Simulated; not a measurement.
# Effective band structure of WSi2 with Al on a Si site, part 2 of 2

How much of the parent's band structure survives the defect in WSi2 with Al on a Si site? Spin–orbit coupling is left out of the bands throughout.

DFT, PBE, plane-wave PAW, default files, scalar-relativistic.

So far. Step 2 (The host crystal): At this lattice the functional leaves a pressure of 3.3 GPa, which widens the bands against the functional's own equilibrium. Step 2 (The host crystal): The run ends at a pressure of 3.30 GPa, with forces up to 0.043 eV/Å.

## Step 4: Unfolding onto the small cell

The supercell folds the bands of 8 small cells together. Projecting each state on the small cell's wave vectors undoes that and gives the initial-state part of what angle-resolved photoemission maps, without matrix elements.

File input.yaml:

```yaml
crystal:
  lattice:
    - [6.4276, 0.0, 0.0]
    - [0.0, 6.4276, 0.0]
    - [0.0, 0.0, 7.8299]
  atoms:
    - { symbol: W, position: [-0.0031986738, -0.0031986738, 0.0024138391] }
    - { symbol: W, position: [0.5031986738, -0.0031986738, 0.0024138391] }
    - { symbol: W, position: [-0.0031986738, 0.5031986738, 0.0024138391] }
    - { symbol: W, position: [0.25, 0.25, 0.4945900864] }
    - { symbol: W, position: [0.5031986738, 0.5031986738, 0.0024138391] }
    - { symbol: W, position: [0.75, 0.25, 0.5000151606] }
    - { symbol: W, position: [0.25, 0.75, 0.5000151606] }
    - { symbol: W, position: [0.75, 0.75, 0.5009402463] }
    - { symbol: Si, position: [0.0006776228, 0.0006776228, 0.665984739] }
    - { symbol: Si, position: [0.4993223772, 0.0006776228, 0.665984739] }
    - { symbol: Si, position: [0.0006776228, 0.4993223772, 0.665984739] }
    - { symbol: Si, position: [0.25, 0.25, 0.1613163257] }
    - { symbol: Si, position: [0.4993223772, 0.4993223772, 0.665984739] }
    - { symbol: Si, position: [0.75, 0.25, 0.1669486142] }
    - { symbol: Si, position: [0.25, 0.75, 0.1669486142] }
    - { symbol: Si, position: [0.75, 0.75, 0.1667554147] }
    - { symbol: Si, position: [8.86248e-05, 8.86248e-05, 0.3337395127] }
    - { symbol: Si, position: [0.4999113752, 8.86248e-05, 0.3337395127] }
    - { symbol: Si, position: [8.86248e-05, 0.4999113752, 0.3337395127] }
    - { symbol: Al, position: [0.25, 0.25, 0.8310746175] }
    - { symbol: Si, position: [0.4999113752, 0.4999113752, 0.3337395127] }
    - { symbol: Si, position: [0.75, 0.25, 0.8347553282] }
    - { symbol: Si, position: [0.25, 0.75, 0.8347553282] }
    - { symbol: Si, position: [0.75, 0.75, 0.8333327399] }
kpoints:
  mp_grid: { grid: [6, 6, 4] }
scf:
  occupations: { method: fermi_dirac, width: 0.05 }
  n_extra_bands: 25
hamiltonian:
  xc: pbe
  pseudopotentials: { kind: paw }
output:
  forces: true
  stress: true
  dos:
    projected:
      site_lists:
        W: [0, 1, 2, 3, 4, 5, 6, 7]
        Si: [8, 9, 10, 11, 12, 13, 14, 15, 16, 17, 18, 20, 21, 22, 23]
        Al: [19]
    de: 0.05
    e_range: [-30, 12]
    method: { smearing: { sigma: 0.1, scheme: gaussian } }
  eigenstates:
    kpoints:
      - [0.0, 0.0, 0.0]
      - [0.08333333, 0.08333333, 0.0]
      - [0.16666667, 0.16666667, 0.0]
      - [0.25, 0.25, 0.0]
      - [0.33333333, 0.33333333, 0.0]
      - [0.41666667, 0.41666667, 0.0]
      # [... 32 more points ...]
      - [-0.30706, 0.0, 0.0]
      - [-0.168472, 0.0, 0.0]
    e_range: [-9.0, 4.0]
    unfold: { supercell_matrix: [[0, 2, 2], [2, 0, 2], [1, 1, 0]] }
```

Command:

```sh
> dft run input.yaml --threads 2 --pin off --max-ram 6144MiB --backend cpu --events-out ev --progress --plain --runs-dir out
```

Numbers of over 12 decimals in the logs are rounded to 6 here.

Output:

```text
[...]
Crystal: 24 atoms, lattice volume = 323.485 Å³
Basis set: ecut = 420 eV, 6295 PW (Γ), exchange–correlation on 90×90×108 points (8 copies of the dense FFT grid, shifted against one another)
Bands: 113, of which v1, the nominal top of the filled ones, is band 88 counted from 1 (87 counted from 0)
Symmetry: 8 space group operations
[...]
k-points: 30 of 144 (time reversal used)
[...]
SCF iter   1: F=—  HF=-93161.173481 eV  |F-HF|=—  |Δ(HF+E_count)|=         —  Δρ=3.91e-3  dr2=4.80e-2  ethr=1.77e-3  ⟨swp⟩=6.3  Hψ=14567  notcnv=0  defer=96
[...]
SCF iter   7: F=-93161.165964 eV  HF=-93161.165964 eV  |F-HF|=3.26e-9  |Δ(HF+E_count)|=   2.89e-8  Δρ=8.58e-7  dr2=4.33e-9  ethr=5.71e-11  ⟨swp⟩=15.0  Hψ=16534  notcnv=0
SCF 1 converged in 7 iterations: F = -93161.165964 eV  dr2 = 4.33e-9
[...]
NSCF: frozen V_eff on 40 k-points
SCF converged after 7 iterations
Free energy (F): -93161.165964 eV
[...]
Internal energy: -93161.121939 eV  (E = F + TS)
E sigma→0 (E₀):  -93161.143951 eV
Entropy (-TS):   -0.044024 eV (-1.834 meV/atom)
Fermi energy:    16.351829 eV
[...]
--- Forces (eV/Å), atoms counted from 1 ---
  atom   1  W     -0.00197453    -0.00197453     0.00254465
  atom   2  W      0.00197453    -0.00197453     0.00254465
  atom   3  W     -0.00197453     0.00197453     0.00254465
  atom   4  W     -0.00000000     0.00000000     0.01841148
  atom   5  W      0.00197453     0.00197453     0.00254465
  atom   6  W      0.00000000     0.00000000    -0.00474701
  atom   7  W      0.00000000     0.00000000    -0.00474701
  atom   8  W     -0.00000000     0.00000000    -0.00690120
  atom   9  Si     0.00506931     0.00506931     0.00067816
  atom  10  Si    -0.00506931     0.00506931     0.00067816
  atom  11  Si     0.00506931    -0.00506931     0.00067816
  atom  12  Si    -0.00000000     0.00000000     0.01078953
  atom  13  Si    -0.00506931    -0.00506931     0.00067816
  atom  14  Si    -0.00000000     0.00000000     0.00291773
  atom  15  Si     0.00000000     0.00000000     0.00291773
  atom  16  Si     0.00000000     0.00000000     0.00528583
  atom  17  Si    -0.00319476    -0.00319476    -0.00201106
  atom  18  Si     0.00319476    -0.00319476    -0.00201106
  atom  19  Si    -0.00319476     0.00319476    -0.00201106
  atom  20  Al     0.00000000     0.00000000    -0.00576335
  atom  21  Si     0.00319476     0.00319476    -0.00201106
  atom  22  Si     0.00000000     0.00000000    -0.00392232
  atom  23  Si     0.00000000     0.00000000    -0.00392232
  atom  24  Si     0.00000000     0.00000000    -0.01516289
  max |Σ_I F_I| component: 3.21e-6 eV/Å
--- Stress (GPa, compression-positive) ---
        3.790869       0.000000       0.000000
        0.000000       3.790869       0.000000
        0.000000       0.000000       6.825271
  P = ⅓ Tr σ = 4.8023 GPa (48.023 kbar)
--- Band table (eV; the first three rows and the last of 30) ---
  k-point 0: bands = [... 84 lower, 16.0600, 16.0600, 16.2388, 16.2388, 17.2860, 17.4746, 18.8107, 18.8214, ... 21 higher]
  k-point 1: bands = [... 84 lower, 16.1148, 16.1439, 17.1802, 17.1802, 17.3057, 17.4493, 17.8616, 18.1459, ... 21 higher]
  k-point 2: bands = [... 84 lower, 16.2316, 16.2746, 16.7343, 17.0775, 17.3436, 17.4167, 18.2498, 18.2498, ... 21 higher]
  k-point 29: bands = [... 84 lower, 14.4102, 14.4424, 14.4424, 14.7178, 18.2794, 18.4024, 18.4398, 18.4401, ... 21 higher]
```

Wall time 3.4 min (2 threads of Arm Neoverse V1, shared host); peak memory 1.6 GiB.

Numbers from this step:

```yaml
pressure: 4.802 GPa
zero_of_energy: Fermi level
share_of_occupied_states_in_no_projected_shell: 0.0166 of the occupied states in the window
dos_at_the_fermi_level: 5.412 states/eV/cell
```

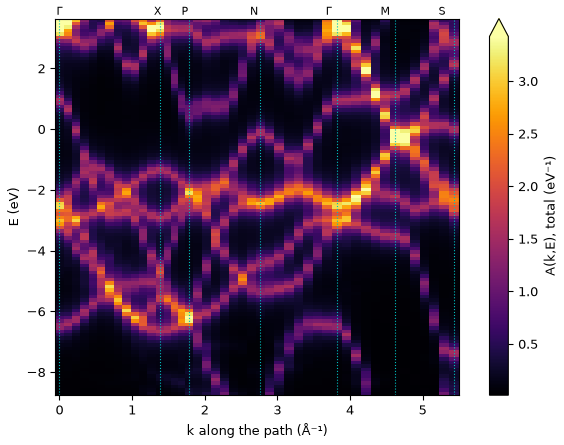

A(k,E), total over k along the path and E. Zero: Fermi level.

Peaks of A(k,E) at the labelled points: for each region the eleven nearest the zero at most, each over 6 % of that point's highest, less those above the energy where the solved bands run out; weight and spread sum the levels within three half widths or 0.3 eV, so near peaks share levels. Peaks of the spectral function:

| point | weight on | E (eV) | A (1/eV) | weight near the peak | rms spread of levels (eV) |
| --- | --- | --- | --- | --- | --- |
| Γ | total | -6.48 | 1.438 | 0.999 | 0.098 |
| Γ | total | -3.02 | 2.907 | 3.614 | 0.295 |
| Γ | total | -2.5 | 3.283 | 3.316 | 0.28 |
| Γ | total | 0.94 | 1.611 | 0.992 | 0.037 |
| Γ | total | 3.28 | 3.892 | 3.786 | 0.164 |
| Γ | total | 3.48 | 3.809 | 3.809 | 0.17 |
| X | total | -8.18 | 0.234 | 0.114 | 0 |
| X | total | -6.64 | 1.597 | 1.029 | 0.085 |
| X | total | -5.56 | 1.906 | 1.485 | 0.19 |
| X | total | -5.18 | 1.457 | 2.45 | 0.385 |
| X | total | -4.7 | 2.048 | 1.921 | 0.259 |
| X | total | -2.9 | 1.656 | 1.018 | 0.066 |
| X | total | -1.34 | 1.598 | 0.97 | 0 |
| X | total | 3.38 | 3.417 | 2.952 | 0.145 |
| P | total | -8 | 0.258 | 0.109 | 0.038 |
| P | total | -6.24 | 3.434 | 2.891 | 0.126 |
| P | total | -2.08 | 3.223 | 2.49 | 0.191 |
| P | total | 0.4 | 1.031 | 0.974 | 0.184 |
| P | total | 0.7 | 1.002 | 0.965 | 0.173 |
| P | total | 3.3 | 1.62 | 1.006 | 0.067 |
| N | total | -5.36 | 1.386 | 0.961 | 0.112 |
| N | total | -4.46 | 1.421 | 0.988 | 0.12 |
| N | total | -2.44 | 2.93 | 1.976 | 0.095 |
| N | total | -0.12 | 1.607 | 0.995 | 0.031 |
| N | total | 3.06 | 2.408 | 1.971 | 0.161 |
| M | total | -3.52 | 1.65 | 1.028 | 0.079 |
| M | total | -2.22 | 1.702 | 1.008 | 0.027 |
| M | total | -0.2 | 4.459 | 3.911 | 0.143 |
| M | total | 1.12 | 1.691 | 0.993 | 0.038 |
| S | total | -8.48 | 0.409 | 0.655 | 0.205 |
| S | total | -7.38 | 1.582 | 1.035 | 0.118 |
| S | total | -2.64 | 2.163 | 2.346 | 0.215 |
| S | total | -2.32 | 2.505 | 2.946 | 0.26 |
| S | total | 0 | 1.644 | 1.008 | 0.063 |
| S | total | 2.14 | 1.712 | 0.999 | 0.059 |
| S | total | 2.86 | 1.598 | 1.062 | 0.154 |

The DOS has structure finer than the step of the table below, so its rows give means over 1 eV, whole bins alone (the curve runs from -15.4 to 3.52 eV). Peaks (eV: height): total -5.9: 10.5, -3.9: 13.5, -2.1: 38.1, 2.8: 23.2; W 5d -2.1: 19.9, 2.8: 11.1; Si 3p -5.9: 6.25, -4.0: 4.91, -2.1: 14.9, 2.8: 5.26; Si 3s -10.7: 2.67, -9.0: 3.68, -7.9: 2.87, 2.8: 3.27; W 6s -11.8: 0.652, -5.9: 0.537, -3.9: 0.899, 2.8: 1.46.

* holds the states left over by the projection beside any projected weight of its own. The DOS by E, zero at the Fermi level; means over each step; 7 of 8 lines; values in states/eV/cell:

| E (eV) | total | W 5d | Si 3p | Si 3s | W 6s | W 6p* | Al 3p |
| --- | --- | --- | --- | --- | --- | --- | --- |
| -14 | 0.0926 | 2.7e-4 | 0.00344 | 0.0495 | 0.0370 | 1.2e-4 | 4.3e-4 |
| -13 | 1.59 | 0.0126 | 0.226 | 0.813 | 0.476 | 0.00951 | 0.0282 |
| -12 | 2.82 | 0.0726 | 0.700 | 1.38 | 0.522 | 0.0375 | 0.0724 |
| -11 | 4.06 | 0.256 | 1.24 | 1.95 | 0.393 | 0.0764 | 0.103 |
| -10 | 5.12 | 0.639 | 1.62 | 2.27 | 0.333 | 0.0912 | 0.116 |
| -9 | 6.89 | 1.39 | 1.91 | 3.06 | 0.244 | 0.118 | 0.115 |
| -8 | 6.05 | 1.44 | 1.95 | 2.20 | 0.161 | 0.0893 | 0.0988 |
| -7 | 5.21 | 1.35 | 2.33 | 0.986 | 0.286 | 0.0583 | 0.0743 |
| -6 | 8.47 | 2.15 | 4.99 | 0.531 | 0.439 | 0.119 | 0.188 |
| -5 | 7.03 | 1.98 | 3.64 | 0.760 | 0.313 | 0.129 | 0.173 |
| -4 | 10.3 | 4.14 | 3.92 | 1.17 | 0.576 | 0.263 | 0.149 |
| -3 | 15.1 | 8.00 | 4.93 | 1.15 | 0.372 | 0.434 | 0.154 |
| -2 | 26.4 | 14.1 | 9.75 | 0.911 | 0.154 | 0.919 | 0.533 |
| -1 | 8.33 | 5.25 | 2.19 | 0.305 | 0.0219 | 0.277 | 0.240 |
| 0 | 4.67 | 3.76 | 0.631 | 0.0560 | 0.00702 | 0.159 | 0.0571 |
| 1 | 4.92 | 2.49 | 1.40 | 0.691 | 0.0458 | 0.208 | 0.0672 |
| 2 | 11.6 | 5.47 | 3.00 | 1.60 | 0.471 | 0.830 | 0.146 |
| 3 | 18.6 | 8.66 | 4.21 | 2.41 | 1.41 | 1.54 | 0.217 |

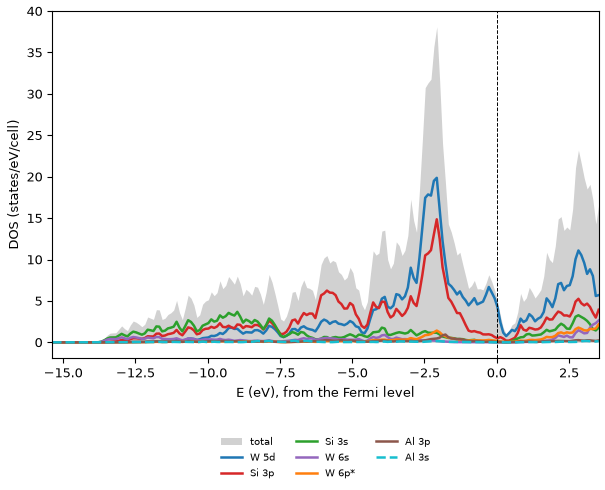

DOS against E.

This run's widths, added to any smearing of the DOS itself: Gaussian 0.45 eV, Lorentzian 0.1 eV. Intensity against binding energy, zero at the Fermi level; values in % of the maximum within 13 eV:

| binding energy (eV) | 21.2 eV | 100 eV | 150 eV | 1486.7 eV | 5414.7 eV |
| --- | --- | --- | --- | --- | --- |
| 0 | 17.1 | 11.9 | 8.33 | 16.5 | 16.8 |
| 2 | 88.8 | 90.9 | 92.2 | 88.9 | 88.6 |
| 4 | 27.6 | 35.3 | 41.2 | 30.3 | 30.6 |
| 6 | 14.5 | 28.0 | 37.3 | 16.4 | 16.0 |
| 8 | 9.49 | 20.5 | 29.1 | 14.0 | 13.7 |
| 10 | 4.48 | 16.5 | 25.9 | 9.44 | 9.26 |
| 12 | - | 8.21 | 14.1 | 4.23 | 4.58 |
| 14 | - | 0.304 | 0.505 | 0.197 | 0.227 |

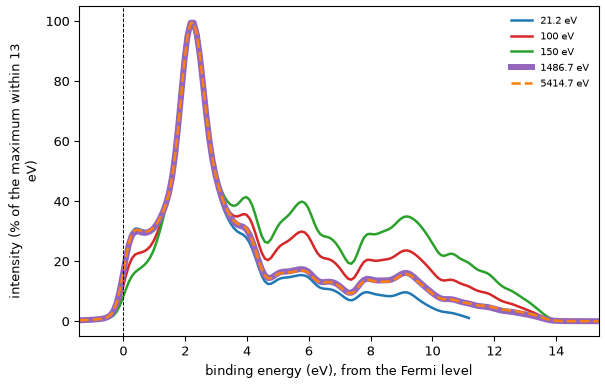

Intensity against binding energy.

Maxima picked by a test of local sharpness, so broad peaks and shoulders can be missing; peaks within 0.45 eV of a curve's cut are left out. Valence peaks, by row:

| photon energy (eV) | binding energy (eV) | height (% of the maximum within 13 eV) | main shell | its share (%) |
| --- | --- | --- | --- | --- |
| 21.2 | 9.1 | 9.72 | W 5d | 91.7 |
| 21.2 | 7.85 | 9.763 | W 5d | 93.08 |
| 21.2 | 5.75 | 15.44 | W 5d | 93.23 |
| 21.2 | 2.25 | 100 | W 5d | 97.8 |
| 21.2 | 0.4 | 30.98 | W 5d | 99.17 |
| 100 | 9.15 | 23.66 | Si 3s | 48.62 |
| 100 | 5.8 | 29.94 | Si 3p | 62.11 |
| 100 | 3.9 | 35.78 | W 5d | 45.84 |
| 100 | 2.2 | 100 | W 5d | 57.78 |
| 150 | 10.6 | 22.59 | Si 3s | 58.88 |
| 150 | 9.15 | 34.97 | Si 3s | 59.73 |
| 150 | 5.8 | 39.91 | Si 3p | 75.9 |
| 150 | 3.95 | 41.47 | Si 3p | 55.37 |
| 150 | 2.2 | 100 | Si 3p | 60.21 |
| 1487 | 9.15 | 16.19 | W 5d | 52.37 |
| 1487 | 7.9 | 14.22 | W 5d | 60.7 |
| 1487 | 5.75 | 17.42 | W 5d | 78.69 |
| 1487 | 2.25 | 100 | W 5d | 93.18 |
| 1487 | 0.45 | 30.05 | W 5d | 97.28 |
| 5415 | 9.15 | 15.82 | W 5d | 54.84 |
| 5415 | 7.9 | 13.84 | W 5d | 63.85 |
| 5415 | 5.75 | 16.95 | W 5d | 82.76 |
| 5415 | 2.25 | 100 | W 5d | 95.34 |
| 5415 | 0.45 | 30.55 | W 5d | 97.91 |

The intensity has structure finer than the step of the table below, so its rows give means over 2 eV, whole bins alone (the curve runs from -15.4 to 1.43 eV). Peaks (eV: height): W L-beta5 -2.4: 100.0; Si K-beta -5.8: 54.6, -2.2: 99.9; Si K-beta, E along x -5.8: 55.3, -2.2: 101; Si K-beta, E along y -5.8: 55.3, -2.2: 101; Si K-beta, E along z -5.8: 53.2, -2.3: 99.3.

Shapes are the site's partial DOS without matrix elements, which overweights lines from ligand s bands. Table of intensity by emission energy less the core level's binding energy, zero at the Fermi level; means over each step; 7 of 11 lines; values in % of the unpolarised maximum:

| emission energy less the core level's binding energy (eV) | W L-beta5 | Si K-beta | Si K-beta, E along x | Si K-beta, E along y | Si K-beta, E along z | Si L2,3 | Al K-beta |
| --- | --- | --- | --- | --- | --- | --- | --- |
| -14 | 8.73 | 1.28 | 1.28 | 1.28 | 1.27 | 5.64 | 1.88 |
| -12 | 14.4 | 8.29 | 8.55 | 8.55 | 7.77 | 41.3 | 13.5 |
| -10 | 24.3 | 18.0 | 17.8 | 17.8 | 18.4 | 73.8 | 22.2 |
| -8 | 37.5 | 22.6 | 19.0 | 19.0 | 29.8 | 60.5 | 18.1 |
| -6 | 55.9 | 44.8 | 43.5 | 43.5 | 47.5 | 21.0 | 31.4 |
| -4 | 83.3 | 43.7 | 44.9 | 44.9 | 41.3 | 32.1 | 30.7 |
| -2 | 96.3 | 69.9 | 70.4 | 70.4 | 69.0 | 24.8 | 67.4 |
| 0 | 66.0 | 10.4 | 10.5 | 10.5 | 10.1 | 2.33 | 15.3 |

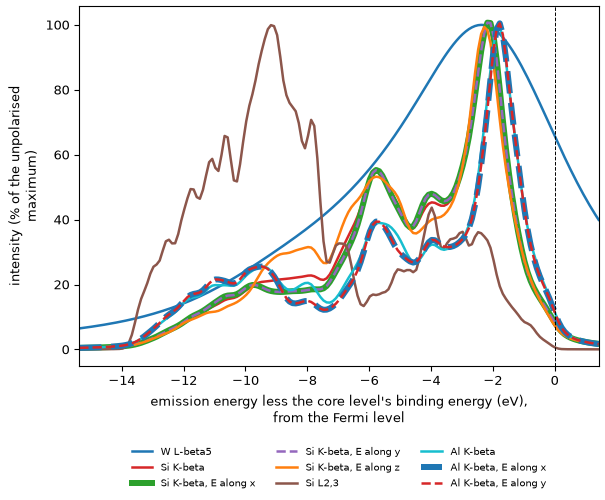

Intensity, plotted against emission energy less the core level's binding energy.

Window up to 3.5 eV. Shell moments, by row:

| element | shell | occupied states an atom | centre of occupied part (eV) | rms width of occupied part (eV) | centre up to the window's top (eV) | rms width up to the window's top (eV) |
| --- | --- | --- | --- | --- | --- | --- |
| Al | 3s | 0.8293 | -6.2 | 3.231 | -4.489 | 4.552 |
| Al | 3p | 2.087 | -4.902 | 3.493 | -3.561 | 4.247 |
| Si | 3s | 1.172 | -8.031 | 3.196 | -5.739 | 5.177 |
| Si | 3p | 2.655 | -4.791 | 2.943 | -3.436 | 3.874 |
| W | 6s | 0.5413 | -7.859 | 3.607 | -4.183 | 5.9 |
| W | 6p* | 0.3429 | -3.78 | 2.937 | -0.491 | 3.843 |
| W | 5d | 5.45 | -3.243 | 2.373 | -1.603 | 3.263 |

The spectra weight each projected shell by its atomic cross section (Dirac–Hartree–Slater) and angular factor, for unpolarised light with the analyser at 54.7° from the beam. Broadening, on top of any smearing of the DOS itself: a Gaussian of 0.45 eV and a Lorentzian of 0.1 eV plus 0 times the binding energy (full widths), Fermi edge at 300 K. Curves are cut 10 eV under the photon energy, above any shell that the free atom's threshold puts out of reach, or at the lower edge of the window: 11.2 eV at 21.2 eV, 15.4 eV at 100 eV, 15.4 eV at 150 eV, 15.4 eV at 1486.7 eV and 15.4 eV at 5414.7 eV. A star in tables and legends marks shells that hold the states left over by the projection (1.7 % of the filled ones), a stand-in for orbitals that the files don't project on. Dipole terms alone, which is rough above 3 keV; no background, satellites or final-state effects.

Share of each shell in the spectrum's area (%), by photon energy:

| shell | 21.2 eV | 100 eV | 150 eV | 1486.7 eV | 5414.7 eV |
| --- | --- | --- | --- | --- | --- |
| Si 3s | 0.8 | 17.6 | 26.8 | 12.0 | 11.1 |
| Si 3p | 2.3 | 37.2 | 50.8 | 4.5 | 1.3 |
| W 6s | 0.0 | 0.5 | 1.0 | 1.4 | 3.4 |
| W 5d | 96.5 | 42.8 | 19.0 | 81.3 | 83.1 |

Cross sections used, in Mb an electron:

| shell | 21.2 eV | 100 eV | 150 eV | 1486.7 eV | 5414.7 eV |
| --- | --- | --- | --- | --- | --- |
| Si 3s | 0.13 | 0.076 | 0.041 | 5.3e-4 | 2.1e-5 |
| Si 3p | 0.15 | 0.070 | 0.034 | 8.8e-5 | 1.1e-6 |
| W 6s | 0.033 | 0.0091 | 0.0060 | 2.4e-4 | 2.6e-5 |
| W 5d | 5.5 | 0.074 | 0.012 | 0.0015 | 6.4e-5 |

States with weight above 0.08 nearest the zero at Γ of the zone, within the window kept, -9.0 to 3.6 eV (levels that the program groups as degenerate share a row):

| E (eV) | weight, total |
| --- | --- |
| -3.21 | 0.58 |
| -3.08 | 0.31 |
| -2.99 | 0.99 |
| -2.50 | 1.71 |
| -2.35 | 0.12 |
| -2.17 | 0.13 |
| 0.93 | 0.95 |
| 3.18 | 0.83 |
| 3.19 | 0.49 |
| 3.29 | 0.26 |

States with weight above 0.08 nearest the zero at X of the zone, within the window kept, -9.0 to 3.6 eV (levels that the program groups as degenerate share a row):

| E (eV) | weight, total |
| --- | --- |
| -4.46 | 0.46 |
| -2.91 | 0.97 |
| -1.34 | 0.97 |
| 3.10 | 0.50 |
| 3.25 | 0.38 |
| 3.29 | 0.09 |
| 3.31 | 0.49 |
| 3.44 | 0.45 |
| 3.47 | 0.49 |
| 3.52 | 0.41 |

States with weight above 0.08 nearest the zero at P of the zone, within the window kept, -9.0 to 3.6 eV (levels that the program groups as degenerate share a row):

| E (eV) | weight, total |
| --- | --- |
| -2.70 | 0.50 |
| -2.51 | 0.27 |
| -2.28 | 0.20 |
| -2.09 | 0.95 |
| -2.04 | 0.82 |
| -1.68 | 0.18 |
| 0.38 | 0.49 |
| 0.73 | 0.47 |
| 3.25 | 0.49 |
| 3.34 | 0.45 |

States with weight above 0.08 nearest the zero at N of the zone, within the window kept, -9.0 to 3.6 eV (levels that the program groups as degenerate share a row):

| E (eV) | weight, total |
| --- | --- |
| -2.51 | 0.11 |
| -2.49 | 0.25 |
| -2.48 | 0.25 |
| -2.46 | 0.25 |
| -2.45 | 0.50 |
| -2.38 | 0.46 |
| -2.28 | 0.11 |
| -0.12 | 0.50 |
| -0.12 | 0.25 |
| -0.08 | 0.25 |

The largest force component on a free atom is 0.018 eV/Å, so the atoms are at rest for these settings too. At the Fermi level the DOS is 5.41 states/eV a cell, and on the broadened curves W 5d holds 85 % of the total there.

## Step 5: Summary of results

| Quantity | Value |
| --- | --- |
| least gap of the main run, on its meshes and path | under 0.05 eV or none |
| weight of the stored levels near the edges (6 eV each way at most) held by levels of under half a state | 47 %, in 19.4 levels a point |
| strongest listed peak within 13 eV of the zero, at 1486.7 eV | 2.2 eV binding, mostly W 5d |
| strongest listed peak within 13 eV of the zero, at 21.2 eV | 2.2 eV binding, mostly W 5d |
| W 5d centre of the filled part | -3.24 eV (5.5 states an atom) |

In words: In WSi2 with Al on a Si site, 36 % of the unfolded weight of the stored levels near the edges (6 eV each way at most) lies in levels of weight 0.8 or more, which follow one band of the small cell, and 47 % in levels under 0.5 (counting the strongest levels, 40 or so a point); close or degenerate levels can share a band's weight without a visible splitting, and the cell has no clear gap on its mesh. At 21.2 eV the valence spectrum has its highest listed peaks within 10.8 eV at 0.4 eV (W 5d) and 2.2 eV (W 5d). At 1486.7 eV the valence spectrum has its highest listed peaks within 13 eV at 0.5 eV (W 5d) and 2.2 eV (W 5d). The shell named is the one with most of the intensity, cross sections included, not always the one with most states there. Spin–orbit coupling is left out, which matters for the heavy atoms here. Point labels of the unfolded spectra are those of the small cell's ideal zone; band tables of other cells use their own zones, and a strained cell shifts the points a little. One cell of 24 atoms and one direction of each star were sampled; over many such cells the split levels would merge into broadened bands.

[Logs are printed without paths, hosts, clocks, repeated set-up lines and the standing remarks that a program may print on its own settings, such as how far it seeks lower states.]

[Hosts, paths, dates, database ids (printed as entryN), source tags and the programs' standing remarks are cut or masked in the printed files.]

[Maps of the electrostatic potential energy from the program leave out the sawtooth potential of an applied field or a dipole correction, so their vacuum need not be flat; work functions include it.]
